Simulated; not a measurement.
# A convergence test on SnS (Pnma): k mesh of the hybrid

Aim: see how gap, energy and time of SnS (Pnma) follow the k mesh of the hybrid.

Calculated with the unnamed code; DFT, HSE06, plane waves, PAW.

## 1. The starting structure

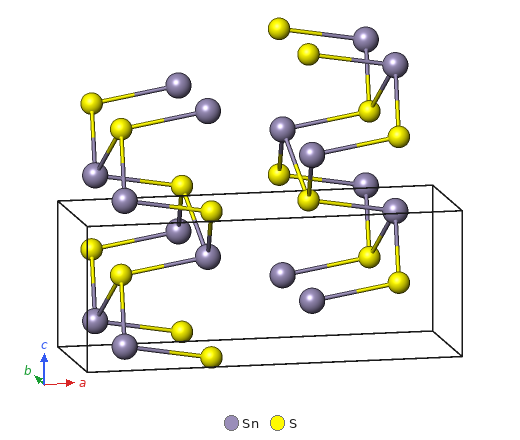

Start, viewed slightly off an axis; tin purple, sulfur yellow. 1×2×2 cells are drawn.

The cell and positions come from the Crystallography Open Database and are kept as given unless a step says otherwise. The default PAW set here is soft_2. Its files were made with PBE.

## 2. k mesh of the hybrid: 1×2×2

Contents of input.yaml:

```yaml
crystal:
  lattice:
    - [11.2, 0.0, 0.0]
    - [0.0, 3.987, 0.0]
    - [0.0, 0.0, 4.334]
  atoms:
    - { symbol: Sn, position: [0.1194, 0.25, 0.1198] }
    - { symbol: Sn, position: [0.3806, 0.75, 0.6198] }
    - { symbol: Sn, position: [0.6194, 0.25, 0.3802] }
    - { symbol: Sn, position: [0.8806, 0.75, 0.8802] }
    - { symbol: S, position: [0.8508, 0.25, 0.4793] }
    - { symbol: S, position: [0.6492, 0.75, 0.9793] }
    - { symbol: S, position: [0.3508, 0.25, 0.0207] }
    - { symbol: S, position: [0.1492, 0.75, 0.5207] }
kpoints:
  mp_grid: { grid: [1, 2, 2] }
  band_path:
    path:
      - [0.0, 0.0, 0.0]
      - [0.5, 0.0, 0.0]
      - [0.5, 0.5, 0.0]
      - [0.0, 0.5, 0.0]
      - [0.0, 0.0, 0.5]
      - [0.5, 0.0, 0.5]
      - [0.5, 0.5, 0.5]
      - [0.0, 0.5, 0.5]
      - [0.0, 0.0, 0.45]
      - [0.0, 0.3333333333, 0.0]
      - [0.0, 0.3, 0.0]
    npoints: 1
hamiltonian:
  xc: hse06
scf:
  occupations: { method: fixed }
  n_extra_bands: 6
output:
  eigenvalues: true
```

Started as:

```sh
$ dft run input.yaml --threads 3 --pin off --max-ram 92160MiB --backend cuda --events-out ev --progress --plain --runs-dir out --devices 1 --max-vram 13GiB
```

Numbers of over 12 decimals in the logs are rounded to 6 here.

Log:

```text
scf.n_extra_bands = 6 over 40 filled bands (N_el = 80.0): the run solves 46 bands
exact exchange: scf.exx.singularity resolves to wigner_seitz, which cuts the screened interaction at the faces of the exchange supercell's Wigner-Seitz cell, so that each pair interacts once, at the shortest of its separations (the periodic images that this leaves out come, for a point-like exchange hole, to about 0.028 eV on a filled level). The cut falls within the interaction's reach, and what an exchange supercel [...]
GPUs: using 1 of 1 available (devices: 1).
Engine: dft, x86_64-unknown-linux-gnu
Pseudopotentials: kind: paw
Pseudopotential: Sn, paw, valence charge 14, recommended cutoff 420 eV (normal), Sn.paw
Pseudopotential: S, paw, valence charge 6, recommended cutoff 420 eV (normal), S.paw
Functional definition: HSE06
  parameter a = 0.25
  parameter omega = 0.11/bohr
  exchange = pbe_x - a*pbe_x_sr(omega) + a*exact_x_sr(omega)
  correlation = pbe_c
davidson cushion auto → on  (no smearing: the cushion is to keep the highest requested band from converging to the state above it; pin scf.eigensolver.cushion to override)
concurrent solve slots: 2 of 3 are kept, ahead of what memory takes: no pass of the eigensolver takes more rounds on 2
device memory: the entry about to start is reckoned to put 1.7 GiB on a device that reports 51.8 GiB free (of which the cap on the GPU budget leaves the run 13.0 GiB)
GPU FFT provider: cuFFT
GPU libraries: cuBLAS 13.8.2, cuFFT 12.4.0, cuSOLVER 12.3.4
Crystal: 8 atoms, lattice volume = 193.532 Å³
Basis set: ecut = 420 eV, 3783 PW (Γ)
Bands: 46, of which v1, the nominal top of the filled ones, is band 40 counted from 1 (39 counted from 0)
Symmetry: 8 space group operations
Space group: Pnma (ITA 62), of the structure as read, at distance tolerance 5.8e-5 Å
k-points: 4
Non-local potential: Sn, projectors of the file, l = 0: 2, l = 1: 2, l = 2: 2, l = 3: 2
Non-local potential: S, projectors of the file, l = 0: 2, l = 1: 2, l = 2: 2
PAW form: soft (Blöchl's): semilocal exchange-correlation on the pseudo side does not see the compensation charge
PAW frozen core: Sn, regenerated for the run's functional, and the local potential with it (the file was generated under x = pbe(κ = 0.804, μ = 0.219515), c = pbe(β = 0.066725))
PAW frozen core: S, regenerated for the run's functional, and the local potential with it (the file was generated under x = pbe(κ = 0.804, μ = 0.219515), c = pbe(β = 0.066725))
PAW one-centre angular grid: Sn, 590 points (default); XC on 64 Gauss nodes
PAW one-centre angular grid: S, 110 points (default); XC on 64 Gauss nodes
Initial density: superposition of atomic densities (neutral atoms: chi_scale 0, normalization atom), corrected by the library's trained network
Initial wavefunctions: pseudopotential atomic-orbital guess
GPU buffer pool allocated for 60750 grid points (all kernels)
GPU transforms: local potential and band sums: pruned to the plane-wave sphere, on 75×27×30
Functional: x = pbe(κ = 0.804, μ = 0.219515), c = pbe(β = 0.066725), warm-up for x = pbe(κ = 0.804, μ = 0.219515) + 0.25 (exact − pbe) at short range (hse, ω = 0.207870 Å⁻¹), c = pbe(β = 0.066725); HSE06 as pw.x's `hse` composes it (authors' and Libxc's form: `xc: wpbeh`)
SCF iter   1: F=—  HF=-27707.707176 eV  |F-HF|=—  |Δ(HF+E_count)|=         —  Δρ=4.25e-3  dr2=5.25e-2  ethr=1.77e-3  ⟨swp⟩=8.8  Hψ=835  notcnv=0
preconditioner: auto → none  [insulator: Δε(μ)=1.012 eV  Ē_g=15.806 eV  n_scr=48 (ndim 8)  ℏωp=23.9 eV  f_vac=0.000]
SCF iter   2: F=—  HF=-27707.696277 eV  |F-HF|=—  |Δ(HF+E_count)|=   1.09e-2  Δρ=1.89e-3  dr2=8.83e-3  ethr=6.56e-5  ⟨swp⟩=4.8  Hψ=518  notcnv=0  defer=2
SCF iter   3: F=—  HF=-27707.695349 eV  |F-HF|=—  |Δ(HF+E_count)|=   9.28e-4  Δρ=7.56e-4  dr2=1.79e-3  ethr=1.10e-5  ⟨swp⟩=4.0  Hψ=515  notcnv=0
iter 4 solved again at ethr=1.23e-7 eV; its pass at ethr=2.24e-6 eV (dr2=9.85e-5 eV) is discarded
[...]
SCF iter   3: F=—  HF=-27726.066259 eV  |F-HF|=—  |Δ(HF+E_count)|=   2.35e-2  Δρ=1.13e-3  dr2=3.31e-3  ethr=9.47e-8  ⟨swp⟩=5.8  Hψ=864  notcnv=0
SCF iter   4: F=—  HF=-27726.065285 eV  |F-HF|=—  |Δ(HF+E_count)|=   9.74e-4  Δρ=2.10e-4  dr2=2.45e-4  ethr=9.47e-8  ⟨swp⟩=5.5  Hψ=823  notcnv=0
SCF iter   5: F=—  HF=-27726.065904 eV  |F-HF|=—  |Δ(HF+E_count)|=   6.19e-4  Δρ=1.94e-4  dr2=9.73e-5  ethr=9.47e-8  ⟨swp⟩=4.8  Hψ=674  notcnv=0
SCF iter   6: F=-27726.065880 eV  HF=-27726.065882 eV  |F-HF|=1.47e-6  |Δ(HF+E_count)|=   2.26e-5  Δρ=5.21e-5  dr2=1.38e-5  ethr=9.47e-8  ⟨swp⟩=3.2  Hψ=441  notcnv=0
SCF 2 stopped early in 6 iterations: F = -27726.065880 eV  dr2 = 1.38e-5
hybrid outer 1: dexx = +2.797e-2 eV, tail = 2.80e-4 eV
GPU FFT provider: cuFFT
GPU libraries: cuBLAS 13.8.2, cuFFT 12.4.0, cuSOLVER 12.3.4
GPU buffer pool allocated for 60750 grid points (all kernels)
GPU transforms: local potential and band sums: pruned to the plane-wave sphere, on 75×27×30
Exchange kernel: α = 0.2500, screened, ω = 0.2079 Å⁻¹, Wigner–Seitz truncation, v(0) = 847.7994 eV·Å³, q-mesh 1×2×2, nearest image of the exchange supercell L = 7.97 Å, pair-density grid 48×20×20, without the augmentation charges, whose exchange is taken in its separable form by FFT convolution over the k-point mesh (sized by the pseudopotential files, 75×27×30 at the most), smooth part of the exact exchange by density-matrix convolution in up to 1018.0 MiB of GPU memory as planned if the GPU has room (build and FFT work areas not counted)
Frozen-core exchange: fock
SCF iter   1: F=—  HF=-27726.064362 eV  |F-HF|=—  |Δ(HF+E_count)|=         —  Δρ=4.31e-5  dr2=9.02e-6  ethr=1.75e-6  ⟨swp⟩=3.0  Hψ=415  notcnv=0
preconditioner: auto → none  [insulator: Δε(μ)=1.447 eV  Ē_g=17.811 eV  n_scr=48 (ndim 8)  ℏωp=23.9 eV  f_vac=0.000]
SCF iter   2: F=—  HF=-27726.064380 eV  |F-HF|=—  |Δ(HF+E_count)|=   1.75e-5  Δρ=2.99e-5  dr2=2.47e-6  ethr=9.48e-9  ⟨swp⟩=5.0  Hψ=712  notcnv=0
iter 3 solved again at ethr=1.35e-10 eV; its pass at ethr=2.35e-9 eV (dr2=1.08e-7 eV) is discarded
SCF iter   3: F=—  HF=-27726.064379 eV  |F-HF|=—  |Δ(HF+E_count)|=   5.58e-7  Δρ=1.10e-5  dr2=1.99e-7  ethr=1.35e-10  ⟨swp⟩=3.8  Hψ=979  notcnv=0
eigensolver tolerance schedule: the retry pair's looser diagonalisation over-reported the residual by 0.26 of it (diagonalisation noise at 0.28 of the residual, at the tolerance the schedule requests for it); recorded, not acted on — ethr = c·dr2/N_el stays at c = 1.0e-1
SCF iter   4: F=-27726.064380 eV  HF=-27726.064380 eV  |F-HF|=1.11e-8  |Δ(HF+E_count)|=   8.74e-7  Δρ=3.79e-6  dr2=7.76e-8  ethr=1.07e-10  ⟨swp⟩=5.0  Hψ=692  notcnv=0
SCF 3 converged in 4 iterations: F = -27726.064380 eV  dr2 = 7.76e-8
[...]
hybrid outer 2: dexx = +6.546e-6 eV, tail = 3.17e-7 eV, Δε = 2.06e-3 eV (about 1.07e-4 eV left of the loop's levels)
device memory: the entry about to start is reckoned to put 1.0 GiB on a device that reports 45.8 GiB free (of which the cap on the GPU budget leaves the run 13.0 GiB)
NSCF: frozen V_eff on 11 k-points
hybrid SCF converged: 2 outer / 10 inner (+5 warm-up), last move |dexx| = 6.55e-6 eV, tail = 3.17e-7 eV
Stability not checked: this state was not tested for a lower state beside it, because the functional holds exact exchange (a hybrid, or Hartree-Fock), whose exchange loop this test does not read (fock_operator; see scf.lower_state_search)
Free energy (F): -27726.064378 eV
Frozen-core exchange: fock
Harris-Foulkes:  -27726.064378 eV  (|F-HF|=1.11e-8)
Internal energy: -27726.064378 eV  (E = F + TS)
E sigma→0 (E₀):  -27726.064378 eV
Fermi energy:    7.995996 eV
--- Per-component energies (eV) ---
  E_band       = -540.280235
  E_kinetic    = 1166.654202
  E_local      = -4291.849677  (includes V_loc(G=0)·N_el)
  E_nonlocal   = -20.044617
  E_hartree    = 2453.058046
  E_xc         = -1515.551294
  E_vxc        = -589.782427  (∫ρ·V_xc dr)
  E_exx        = -189.954805  (= α·E_x^exact, valence–valence)
  E_paw        = -19173.567684  (= ΣΔE_a)
  E_vpaw       = -1331.461348  (= ΣTr[D̂ρ^β])
  E_aug_tail   = 0.000005  (compensation charges beyond the density's cutoff)
  E_ewald      = -6155.470652
  E_core_change = 0.662098  (= ΣΔE_core)
  E_smearing   = -0.000000  (= −TS)
  E_closure    = -0.000000  (closes the sum)
  Σ components = -27726.064378   (vs F -27726.064378, Δ=-3.64e-12)
--- Band table (eV) ---
  k-point 0: bands = [... 36 lower, 5.7672, 6.6644, 7.0308, 7.3803, 9.4434, 11.5231, 11.6053, 11.7139, ... 2 higher]
  k-point 1: bands = [... 36 lower, 6.9261, 6.9261, 7.9960, 7.9960, 10.0418, 10.0418, 10.5357, 10.5357, ... 2 higher]
  k-point 2: bands = [... 36 lower, 6.8569, 6.8569, 6.9407, 6.9407, 9.7396, 9.7396, 10.2443, 10.2443, ... 2 higher]
  k-point 3: bands = [... 36 lower, 5.2906, 5.2906, 6.3099, 6.3099, 11.4251, 11.4251, 11.6108, 11.6108, ... 2 higher]
```

Wall time 18 s (1 × NVIDIA H100 80GB HBM3 (shared by 6 runs) with 3 threads of AMD EPYC 7R13 (Zen 3), shared host); peak memory 1.2 GiB; 19 s of CPU time.

Reading the cycles: dr2 is the Hartree energy of the density residual (eV), the measure of convergence; HF is the Harris–Foulkes estimate of the energy, which meets the free energy F at convergence.

Numbers from this step:

```
gap                     : 1.116 eV
valence top at          : k = (0.000, 0.000, 0.450)
conduction bottom at    : k = (0.000, 0.333, 0.000)
least direct gap        : 1.337 eV
exact-exchange fraction : 0.25
```

The gap is indirect, with the least direct gap 0.22 eV higher.

## 3. k mesh of the hybrid: 2×4×2

Changes to input.yaml since step 2:

```diff
@@ -15,3 +15,3 @@
 kpoints:
-  mp_grid: { grid: [1, 2, 2] }
+  mp_grid: { grid: [2, 4, 2] }
   band_path:
```

Log:

```text
[...]
GPUs: using 1 of 1 available (devices: 1).
[...]
GPU FFT provider: cuFFT
GPU libraries: cuBLAS 13.8.2, cuFFT 12.4.0, cuSOLVER 12.3.4
Crystal: 8 atoms, lattice volume = 193.532 Å³
Basis set: ecut = 420 eV, 3783 PW (Γ)
Bands: 46, of which v1, the nominal top of the filled ones, is band 40 counted from 1 (39 counted from 0)
[... 1 set-up line as in the run before ...]
[...]
k-points: 12 of 16
[...]
Fermi energy:    8.030078 eV
[...]
--- Band table (eV; the first three rows and the last of 12) ---
  k-point 0: bands = [... 36 lower, 5.7295, 6.6493, 6.9883, 7.3494, 9.4081, 11.4866, 11.5614, 11.6850, ... 2 higher]
  k-point 1: bands = [... 36 lower, 6.9257, 6.9257, 8.0107, 8.0107, 10.0063, 10.0063, 10.4979, 10.4979, ... 2 higher]
  k-point 2: bands = [... 36 lower, 5.9839, 6.9479, 7.1173, 7.7596, 9.6242, 9.9537, 11.1777, 11.1916, ... 2 higher]
  k-point 11: bands = [... 36 lower, 6.0692, 6.0692, 6.0692, 6.0692, 11.2109, 11.2109, 11.2109, 11.2109, ... 2 higher]
[key lines of the parts left out:]
Free energy (F): -27727.012284 eV
```

The job ended after 29 s (1 × NVIDIA H100 80GB HBM3 (shared by 6 runs) with 3 threads; peak memory 1.4 GiB).

Numbers from this step:

* gap: 1.112 eV
* valence top at: k = (0.000, 0.000, 0.450)
* conduction bottom at: k = (0.000, 0.333, 0.000)
* least direct gap: 1.381 eV

The gap is 1.112 eV, −0.004 eV from the run before at this level.

## 4. k mesh of the hybrid: 2×4×4

Changes to input.yaml since step 3:

```diff
@@ -15,3 +15,3 @@
 kpoints:
-  mp_grid: { grid: [2, 4, 2] }
+  mp_grid: { grid: [2, 4, 4] }
   band_path:
```

Log:

```text
[...]
GPUs: using 1 of 1 available (devices: 1).
[...]
GPU FFT provider: cuFFT
GPU libraries: cuBLAS 13.8.2, cuFFT 12.4.0, cuSOLVER 12.3.4
Crystal: 8 atoms, lattice volume = 193.532 Å³
Basis set: ecut = 420 eV, 3783 PW (Γ)
Bands: 46, of which v1, the nominal top of the filled ones, is band 40 counted from 1 (39 counted from 0)
[... 1 set-up line as in the run before ...]
[...]
k-points: 18 of 32
[...]
Fermi energy:    8.029883 eV
[...]
--- Band table (eV; the first three rows and the last of 18) ---
  k-point 0: bands = [... 36 lower, 5.7343, 6.6519, 6.9949, 7.3515, 9.4107, 11.4878, 11.5609, 11.6945, ... 2 higher]
  k-point 1: bands = [... 36 lower, 6.4186, 6.6869, 7.3596, 7.7070, 9.9264, 10.0062, 11.0615, 11.1997, ... 2 higher]
  k-point 2: bands = [... 36 lower, 6.9185, 6.9185, 8.0114, 8.0114, 9.9985, 9.9985, 10.4901, 10.4901, ... 2 higher]
  k-point 17: bands = [... 36 lower, 6.0616, 6.0616, 6.0616, 6.0616, 11.2141, 11.2141, 11.2141, 11.2141, ... 2 higher]
[key lines of the parts left out:]
Free energy (F): -27727.031583 eV
```

The job ended after 40 s (1 × NVIDIA H100 80GB HBM3 (shared by 6 runs) with 3 threads; peak memory 1.5 GiB).

This step gave:

```
gap                  : 1.125 eV
valence top at       : k = (0.000, 0.000, 0.450)
conduction bottom at : k = (0.000, 0.333, 0.000)
least direct gap     : 1.388 eV
```

The gap is 1.125 eV, +0.013 eV from the run before at this level.

## 5. The series

Differences are against the last row; a negative gap means that bands overlap, and a run with a band path holds that path's time. Times are wall times on 1 × NVIDIA H100 80GB HBM3 (shared by 6 runs) with 3 threads of AMD EPYC 7R13 (Zen 3), shared host, good to a factor of about two.

```
k mesh of the hybrid  gap (eV)  direct gap (eV)  gap error (eV)  energy error (meV/atom)  irreducible k  time
               1×2×2     1.116            1.337          −0.009                   +120.9              4  18 s
               2×4×2     1.112            1.381          −0.013                     +2.4             12  29 s
               2×4×4     1.125            1.388          +0.000                     +0.0             18  40 s
```

## 6. Results

```json
{
  "1×2×2": "1.116 eV",
  "2×4×2": "1.112 eV",
  "2×4×4": "1.125 eV"
}
```

In words: The gap holds to 0.02 eV from 1×2×2 on, the cheapest setting tried. At 1×2×2 the gap is off by −0.009 eV and the energy by +121 meV/atom. The gap is read over the mesh and added points near the edges, so meshes differ mainly through the density and, for a hybrid, the exchange operator.

[Paths, hosts, dates, memory and timing lines, banners, echoed tables and standing remarks are left out of the program output.]

[Logs are printed without paths, hosts, clocks, repeated set-up lines and the standing remarks that a program may print on its own settings, such as how far it seeks lower states.]

[Runs of the session that timed out or met a known fault of the program may be left out.]

[Cells called generated may have been cut or substituted from an entry of the Crystallography Open Database or the Materials Project.]

[Hosts, paths, dates, database ids (printed as entryN), source tags and the programs' standing remarks are cut or masked in the printed files.]
